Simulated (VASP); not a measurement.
# Which native defect does SiNi3 form most easily?, part 4 of 6

Aim: formation energies of the vacancies and antisites of SiNi3, in the two limits of its composition. The start is a cell from a database of measured crystal structures.

VASP 6.6.1, plane waves and PAW; the level of theory is named at each step.

So far. Step 5 (Reference Si): The run ended after 3 ionic steps, 0.004 eV below its first step, once forces and stress met EDIFFG = -0.02. Step 5 (Reference Si): Energy at zero smearing: -10.84425 eV.

The database entry behind the starting cell differs from later determinations by our own check (an axis about 0.9 % long against later determinations), so it need not match the best structure at ambient conditions.

**6. Relaxing the defect, 31 atoms, defect Ni vacancy**

This step: PBE, spin-polarised from a ferromagnetic start; plane waves and PAW (Ni, Si) (VASP 6.6.1).

System of this step: Si8Ni23. The cell holds 31 atoms: 23 Ni and 8 Si. Its edges and angles: a = 7.006 Å, b = 7.006 Å, c = 7.006 Å, α = 90.0°, β = 90.0°, γ = 90.0°. It derives from SiNi3. Nearest the centre at fractional (0.250, 0.250, 0.000): Ni11 at 2.48 Å, Ni9 at 2.48 Å, Ni21 at 2.48 Å, Ni17 at 2.48 Å, Ni16 at 2.48 Å, Si24 at 2.48 Å, Ni8 at 2.48 Å, Ni10 at 2.48 Å.

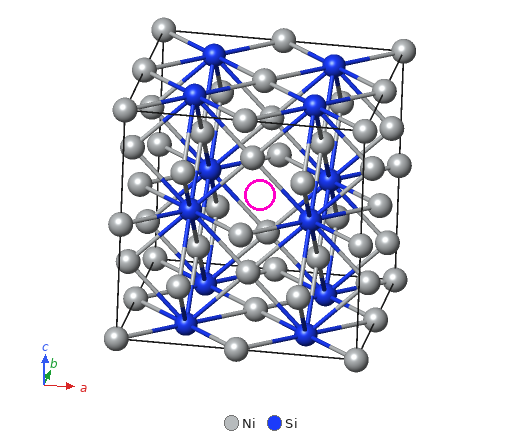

The cell of this step (nickel light grey, silicon blue). A ring marks the centre wherever it is empty. Some periodic images of atoms are drawn too.

The host is treated as a metal, since its gap is under 0.3 eV or closed. The run keeps 16 symmetry operations, which cuts the number of k-points but bars distortions that break them. The atoms relax at the host's fixed cell.

INCAR reads:

```
SYSTEM = Si8Ni23
PREC = Normal
ENCUT = 300
EDIFF = 1E-05
NELM = 120
ISMEAR = 1
SIGMA = 0.2
LREAL = Auto
ALGO = Fast
GGA = PE
NBANDS = 152
ISPIN = 2
MAGMOM = 1 1 1 1 1 1 1 1 1 1 1 1 1 1 1 1 1 1 1 1 1 1 1 0 0 0 0 0 0 0 0
LASPH = .TRUE.
LMAXMIX = 4
LORBIT = 11
LWAVE = .FALSE.
LCHARG = .TRUE.
KPAR = 4
NCORE = 2
IBRION = 2
NSW = 50
ISIF = 2
EDIFFG = -0.03
POTIM = 0.4
MAXMIX = 40
ISYM = 2
```

POSCAR reads:

```
Si8Ni23
1.0
    7.0061870298      0.0000000000      0.0000000000
    0.0000000000      7.0061870298      0.0000000000
    0.0000000000      0.0000000000      7.0061870298
Ni Si
23 8
Direct
    0.2500000000      0.2500000000      0.5000000000
    0.2500000000      0.7500000000      0.0000000000
    0.2500000000      0.7500000000      0.5000000000
    0.7500000000      0.2500000000      0.0000000000
    0.7500000000      0.2500000000      0.5000000000
    0.7500000000      0.7500000000      0.0000000000
    0.7500000000      0.7500000000      0.5000000000
    0.2500000000      0.0000000000      0.2500000000
    0.2500000000      0.0000000000      0.7500000000
    0.2500000000      0.5000000000      0.2500000000
    0.2500000000      0.5000000000      0.7500000000
    0.7500000000      0.0000000000      0.2500000000
    0.7500000000      0.0000000000      0.7500000000
    0.7500000000      0.5000000000      0.2500000000
    0.7500000000      0.5000000000      0.7500000000
    0.0000000000      0.2500000000      0.2500000000
    0.0000000000      0.2500000000      0.7500000000
    0.0000000000      0.7500000000      0.2500000000
    0.0000000000      0.7500000000      0.7500000000
    0.5000000000      0.2500000000      0.2500000000
    0.5000000000      0.2500000000      0.7500000000
    0.5000000000      0.7500000000      0.2500000000
    0.5000000000      0.7500000000      0.7500000000
    0.0000000000      0.0000000000      0.0000000000
    0.0000000000      0.0000000000      0.5000000000
    0.0000000000      0.5000000000      0.0000000000
    0.0000000000      0.5000000000      0.5000000000
    0.5000000000      0.0000000000      0.0000000000
    0.5000000000      0.0000000000      0.5000000000
    0.5000000000      0.5000000000      0.0000000000
    0.5000000000      0.5000000000      0.5000000000
```

KPOINTS reads:

```
Automatic mesh
0
Monkhorst-Pack
3 3 3
0 0 0
```

PAW data sets: Ni and Si (PBE family, release 64).

Launch:

```
$ mpirun -np 8 vasp_std
```

What it wrote:

```text
[banner, memory and clock lines left out]
running    8 mpi-ranks, on    1 nodes
 distrk:  each k-point on    2 cores,    4 groups
 distr:  one band on    2 cores,    1 groups

 POSCAR found type information on POSCAR NiSi
 POSCAR found :  2 types and      31 ions
 LDA part: xc-table for (Slater+PW92), standard interpolation
 POSCAR, INCAR and KPOINTS ok, starting setup
 FFT: planning ... GRIDC
 FFT: planning ... GRID_SOFT
 FFT: planning ... GRID
 WAVECAR not read
 entering main loop
       N       E                     dE             d eps       ncg     rms          rms(c)
DAV:   1     0.170166000192E+04    0.17017E+04   -0.76632E+04  3648   0.150E+03
DAV:   2    -0.100788525513E+02   -0.17117E+04   -0.16614E+04  3648   0.389E+02
DAV:   3    -0.198450947207E+03   -0.18837E+03   -0.16928E+03  3672   0.151E+02
DAV:   4    -0.208893225136E+03   -0.10442E+02   -0.10085E+02  4424   0.338E+01
DAV:   5    -0.209240922615E+03   -0.34770E+00   -0.34605E+00  4584   0.620E+00    0.560E+01
RMM:   6    -0.207850938976E+03    0.13900E+01   -0.49626E+02  3648   0.105E+02    0.531E+01
RMM:   7    -0.182274726400E+03    0.25576E+02   -0.13847E+02  3648   0.619E+01    0.110E+01
RMM:   8    -0.184015698674E+03   -0.17410E+01   -0.57725E+00  3648   0.875E+00    0.148E+01
RMM:   9    -0.182652301178E+03    0.13634E+01   -0.35767E+00  3649   0.886E+00    0.619E+00
RMM:  10    -0.182799752503E+03   -0.14745E+00   -0.15827E+00  3661   0.504E+00    0.715E+00
RMM:  11    -0.182503179987E+03    0.29657E+00   -0.74001E-01  3662   0.390E+00    0.177E+00
RMM:  12    -0.182525241857E+03   -0.22062E-01   -0.19016E-01  3790   0.155E+00    0.207E+00
RMM:  13    -0.182504151601E+03    0.21090E-01   -0.82883E-02  3702   0.119E+00    0.847E-01
RMM:  14    -0.182511724326E+03   -0.75727E-02   -0.40842E-02  3741   0.731E-01    0.109E+00
RMM:  15    -0.182505717408E+03    0.60069E-02   -0.20676E-02  3663   0.635E-01    0.362E-01
RMM:  16    -0.182506953321E+03   -0.12359E-02   -0.88986E-03  3952   0.298E-01    0.412E-01
RMM:  17    -0.182506059679E+03    0.89364E-03   -0.38893E-03  3681   0.247E-01    0.129E-01
RMM:  18    -0.182506172288E+03   -0.11261E-03   -0.14997E-03  4000   0.119E-01    0.116E-01
RMM:  19    -0.182506105509E+03    0.66779E-04   -0.42365E-04  3778   0.762E-02    0.407E-02
RMM:  20    -0.182506109539E+03   -0.40294E-05   -0.15765E-04  3618   0.323E-02    0.168E-02
RMM:  21    -0.182506107604E+03    0.19351E-05   -0.17172E-05  2111   0.124E-02
   1 F= -.18250611E+03 E0= -.18252696E+03  d E =-.182506E+03  mag=    -0.0004
 curvature:   0.00 expect dE= 0.000E+00 dE for cont linesearch  0.000E+00
 trial: gam= 0.00000 g(F)=  0.662E-01 g(S)=  0.000E+00 ort = 0.000E+00 (trialstep = 0.100E+01)
 search vector abs. value=  0.662E-01
 bond charge predicted
       N       E                     dE             d eps       ncg     rms          rms(c)
DAV:   1    -0.182555447528E+03   -0.49338E-01   -0.10473E+01  3808   0.815E+00    0.435E-01
RMM:   2    -0.182560605703E+03   -0.51582E-02   -0.77969E-02  3649   0.143E+00    0.367E-01
RMM:   3    -0.182560953632E+03   -0.34793E-03   -0.14572E-02  3653   0.436E-01    0.188E-01
RMM:   4    -0.182560720746E+03    0.23289E-03   -0.27780E-03  3699   0.245E-01    0.927E-02
RMM:   5    -0.182560681119E+03    0.39627E-04   -0.86853E-04  3705   0.117E-01    0.406E-02
RMM:   6    -0.182560699658E+03   -0.18539E-04   -0.27373E-04  3908   0.649E-02    0.238E-02
RMM:   7    -0.182560708011E+03   -0.83526E-05   -0.96319E-05  3282   0.293E-02
   2 F= -.18256071E+03 E0= -.18258202E+03  d E =-.546004E-01  mag=    -0.0009
[... from here on, the cycles between the ionic steps are left out ...]
   3 F= -.18259676E+03 E0= -.18261847E+03  d E =-.906491E-01  mag=    -0.0005
   4 F= -.18259868E+03 E0= -.18262045E+03  d E =-.925697E-01  mag=    -0.0002
   5 F= -.18260469E+03 E0= -.18262644E+03  d E =-.600856E-02  mag=     0.0003
   6 F= -.18260500E+03 E0= -.18262675E+03  d E =-.632461E-02  mag=    -0.0001
   7 F= -.18260472E+03 E0= -.18262647E+03  d E =-.604724E-02  mag=     0.0002
   8 F= -.18260504E+03 E0= -.18262679E+03  d E =-.636664E-02  mag=     0.0001
   9 F= -.18260498E+03 E0= -.18262673E+03  d E =-.630500E-02  mag=     0.0000
  10 F= -.18260505E+03 E0= -.18262680E+03  d E =-.636981E-02  mag=     0.0000
  11 F= -.18260594E+03 E0= -.18262771E+03  d E =-.893263E-03  mag=    -0.0001
 trial-energy change:   -0.000893  1 .order   -0.000890   -0.001131   -0.000649
 step:   3.3864(harm=  3.3864)  dis= 0.00476  next Energy=  -182.606374 (dE=-0.133E-02)
 bond charge predicted
       N       E                     dE             d eps       ncg     rms          rms(c)
DAV:   1    -0.182606283398E+03   -0.33430E-03   -0.15990E-01  3664   0.105E+00    0.621E-02
RMM:   2    -0.182606443429E+03   -0.16003E-03   -0.23588E-03  3648   0.238E-01    0.432E-02
RMM:   3    -0.182606484338E+03   -0.40910E-04   -0.41758E-04  3655   0.640E-02    0.347E-02
RMM:   4    -0.182606490438E+03   -0.60991E-05   -0.95456E-05  3148   0.324E-02
  12 F= -.18260649E+03 E0= -.18262829E+03  d E =-.144329E-02  mag=     0.0008
 curvature:  -1.89 expect dE=-0.298E-03 dE for cont linesearch -0.634E-05
 trial: gam= 0.08895 g(F)=  0.158E-03 g(S)=  0.000E+00 ort = 0.542E-04 (trialstep = 0.183E+01)
 search vector abs. value=  0.174E-03
 reached required accuracy - stopping structural energy minimisation
```

Run time: 4.2 min. Hardware: 8 MPI ranks of Intel Xeon Platinum 8375C at 2.90GHz (Ice Lake), shared host; peak memory 2.2 GiB.

From OUTCAR (step 6):

```text
   k-points           NKPTS =      6   k-points in BZ     NKDIM =      6   number of bands    NBANDS=    152

   NELECT =     262.0000    total number of electrons

 E-fermi :  10.2337

 spin component 1
 k-point     1 :       0.0000    0.0000    0.0000
  band No.  band energies     occupation
    ...
    126       9.8845      1.01659
    127       9.8845      1.01659
    128      10.0232      1.02975
    129      10.1448      0.83801
    130      10.1448      0.83801
    131      10.2504      0.42972
    132      10.2795      0.31180
    133      10.2795      0.31180
    134      10.3144      0.18747
    135      10.3155      0.18400
    ...

 k-point     2 :       0.3333    0.0000    0.0000
  band No.  band energies     occupation
    ...
    127       9.8618      1.01225
    128       9.9198      1.02447
    129      10.0129      1.03284
    130      10.0795      0.98228
    131      10.1831      0.70686
    132      10.2448      0.45306
    133      10.2806      0.30735
    134      10.6385     -0.00740
    135      10.6539     -0.00569
    136      10.9557     -0.00000
    ...

  Total       -3.2250386     -3.2250386     -5.1319279      0.0000000      0.0000000      0.0000000
  in kB      -15.0245102    -15.0245102    -23.9081489      0.0000000      0.0000000      0.0000000
  external PRESSURE =     -17.9857231 kB  Pullay stress =       0.0000000 kB

 POSITION                                       TOTAL-FORCE (eV/Angst)
 -----------------------------------------------------------------------------------
      1.75155      1.75155      3.50309         0.000000     -0.000000     -0.000000
      1.75155      5.25464      0.00000         0.000000     -0.000000     -0.000000
      1.75155      5.25464      3.50309         0.000000     -0.000000     -0.000000
      5.25464      1.75155      0.00000         0.000000     -0.000000     -0.000000
      5.25464      1.75155      3.50309         0.000000     -0.000000     -0.000000
      5.25464      5.25464      0.00000         0.000000     -0.000000     -0.000000
      5.25464      5.25464      3.50309         0.000000     -0.000000     -0.000000
      1.75155      0.02139      1.70242         0.000000      0.012761      0.008415
      1.75155      0.02139      5.30376         0.000000      0.012761     -0.008415
      1.75155      3.48170      1.70242         0.000000     -0.012761      0.008415
      1.75155      3.48170      5.30376         0.000000     -0.012761     -0.008415
      5.25464      0.00389      1.75566         0.000000      0.009611      0.008011
      5.25464      0.00389      5.25052         0.000000      0.009611     -0.008011
      5.25464      3.49920      1.75566         0.000000     -0.009611      0.008011
      5.25464      3.49920      5.25052         0.000000     -0.009611     -0.008011
      0.02139      1.75155      1.70242         0.012761     -0.000000      0.008415
      0.02139      1.75155      5.30376         0.012761     -0.000000     -0.008415
      0.00389      5.25464      1.75566         0.009611     -0.000000      0.008011
      0.00389      5.25464      5.25052         0.009611     -0.000000     -0.008011
      3.48170      1.75155      1.70242        -0.012761     -0.000000      0.008415
      3.48170      1.75155      5.30376        -0.012761     -0.000000     -0.008415
      3.49920      5.25464      1.75566        -0.009611     -0.000000      0.008011
      3.49920      5.25464      5.25052        -0.009611     -0.000000     -0.008011
      0.00774      0.00774      0.00000        -0.010965     -0.010965     -0.000000
[...]
-----------------------------------------------------------------------------------
    total drift:                                0.000000      0.000000      0.000000

  FREE ENERGIE OF THE ION-ELECTRON SYSTEM (eV)
  ---------------------------------------------------
  free  energy   TOTEN  =      -182.6064904376 eV

  energy  without entropy=     -182.6719027086  energy(sigma->0) =     -182.62829453

 magnetization (x)
# of ion       s       p       d       tot
------------------------------------------
    1        0.000   0.000   0.000   0.000
    2       -0.000  -0.000   0.000   0.000
    3       -0.000  -0.000   0.000   0.000
    4       -0.000  -0.000   0.000   0.000
    5       -0.000  -0.000   0.000   0.000
    6       -0.000  -0.000   0.000   0.000
    7       -0.000  -0.000   0.000   0.000
    8       -0.000  -0.000   0.000   0.000
    9       -0.000  -0.000   0.000   0.000
   10       -0.000  -0.000   0.000   0.000
   11       -0.000  -0.000   0.000   0.000
   12       -0.000  -0.000   0.000   0.000
   13       -0.000  -0.000   0.000   0.000
   14       -0.000  -0.000   0.000   0.000
   15       -0.000  -0.000   0.000   0.000
   16       -0.000  -0.000   0.000   0.000
   17       -0.000  -0.000   0.000   0.000
   18       -0.000  -0.000   0.000   0.000
   19       -0.000  -0.000   0.000   0.000
   20       -0.000  -0.000   0.000   0.000
   21       -0.000  -0.000   0.000   0.000
   22       -0.000  -0.000   0.000   0.000
   23       -0.000  -0.000   0.000   0.000
[...]
--------------------------------------------------
tot         -0.000  -0.000   0.000   0.000

[... 5 parts as in an earlier step ...]

[... 17 further parts left out ...]
```

The run keeps the 16 symmetry operations of its start, so it cannot find a distortion of lower symmetry.

The steps of the relaxation:

```tsv
step	energy less that of the first step (eV)	largest force (eV/Å)
1	0.0000	0.4428
2	-0.0546	0.2842
3	-0.0906	0.1256
4	-0.0926	0.1299
5	-0.0986	0.0442
6	-0.0989	0.0488
7	-0.0986	0.0541
8	-0.0989	0.0499
9	-0.0989	0.0519
10	-0.0989	0.0504
11	-0.0998	0.0360
12	-0.1004	0.0155
```

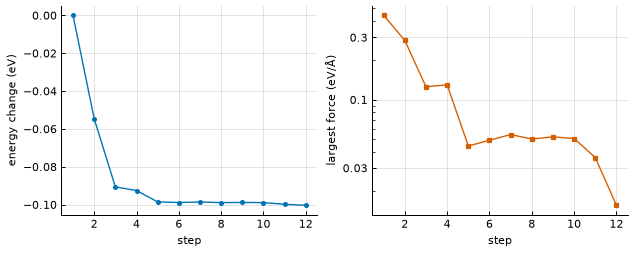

Energy and largest force along the relaxation.

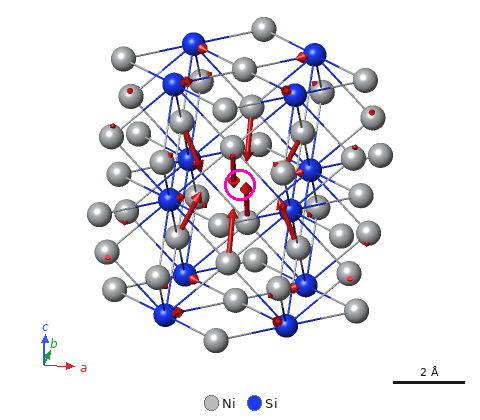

Displacements in the relaxation near the centre, exaggerated; the longest in the cell stands for 0.05 Å. A ring marks the centre wherever it is empty.

The atoms that moved most (Å):

```tsv
atom	dx	dy	dz	length
Ni11	0.000	-0.021	0.049	0.054
Ni10	0.000	-0.021	-0.049	0.054
Ni21	-0.021	0.000	0.049	0.054
Ni20	-0.021	0.000	-0.049	0.054
Ni16	0.021	0.000	-0.049	0.054
Ni17	0.021	0.000	0.049	0.054
Ni8	0.000	0.021	-0.049	0.054
Ni9	0.000	0.021	0.049	0.054
```

The relaxed structure:

```
Ni Si
1.0
     7.00619    0.00000    0.00000
     0.00000    7.00619    0.00000
     0.00000    0.00000    7.00619
Ni Si
23 8
Cartesian
  1.7515 1.7515 3.5031
  1.7515 5.2546 0.0000
  1.7515 5.2546 3.5031
  5.2546 1.7515 0.0000
  5.2546 1.7515 3.5031
  5.2546 5.2546 0.0000
  5.2546 5.2546 3.5031
  1.7515 0.0214 1.7024
  1.7515 0.0214 5.3038
  1.7515 3.4817 1.7024
  1.7515 3.4817 5.3038
  5.2546 0.0039 1.7557
  5.2546 0.0039 5.2505
  5.2546 3.4992 1.7557
  5.2546 3.4992 5.2505
  0.0214 1.7515 1.7024
  0.0214 1.7515 5.3038
  0.0039 5.2546 1.7557
  0.0039 5.2546 5.2505
  3.4817 1.7515 1.7024
  3.4817 1.7515 5.3038
  3.4992 5.2546 1.7557
  3.4992 5.2546 5.2505
  0.0077 0.0077 0.0000
  0.0121 0.0121 3.5031
  0.0077 3.4954 0.0000
  0.0121 3.4910 3.5031
  3.4954 0.0077 0.0000
  3.4910 0.0121 3.5031
  3.4954 3.4954 0.0000
  3.4910 3.4910 3.5031
```

This step gave:

```
electronic cycles       : 72
electrons               : 262
free energy (TOTEN)     : -182.6065 eV
energy at zero smearing : -182.6283 eV
Fermi energy            : 10.23 eV
metallic                : yes
```

The spin moment in the PAW sphere vanishes on all atoms.

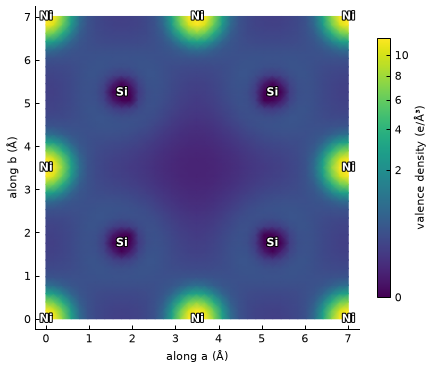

Valence density in the ab plane at fractional z = 0.000, through the centre, with atoms of Ni and Si within 0.45 Å of it. It is the smooth field of the valence electrons, not physical close to the nuclei. The colour scale is stretched toward low values.

The run ended after 12 ionic steps, 0.100 eV below its first step, once the forces on the free atoms met EDIFFG = -0.03.

The 12 first neighbours (Ni and Si) lie 2.48 Å from the site in the perfect crystal and 2.44 Å on average after the relaxation (-1.5 %).

**7. Energies of this defect, 31 atoms, defect vacancy, element Ni**

This step: point defect, PBE; plane waves and PAW (VASP 6.6.1).

This step runs nothing: it gathers the runs above.

Numbers from this step:

```yaml
formation_energy_of_the_neutral_defect: 1.508 eV
host_formation_enthalpy: -0.4575 eV/atom
```

Formation energy:

```tsv
formation energy (eV)	largest move (Å)
1.508	0.05358
```

The formation energy is the energy of the relaxed defect cell less that of the perfect cell, with each removed atom booked to its reference and each added atom taken from it.

References, in eV an atom: Ni -5.483 (crystal Fm-3m) and Si -5.422 (crystal Fd-3m). They were run at the supercell's cutoff and functional, without U, and count each element from its own phase.

(Part 4 of 6 ends here.)

[Lines on the potential files, build, host, timing and source positions are cut from VASP's logs without a mark.]

[Logs are printed without paths, hosts, clocks, repeated set-up lines and the standing remarks that a program may print on its own settings, such as how far it seeks lower states.]

[Hosts, paths, dates, database ids (printed as entryN), source tags and the programs' standing remarks are cut or masked in the printed files.]

[Runs that stopped without an error message from VASP are left out.]

[In band tables of VASP the shares of atoms and orbitals are scaled to a sum of 1 inside the atoms' spheres.]
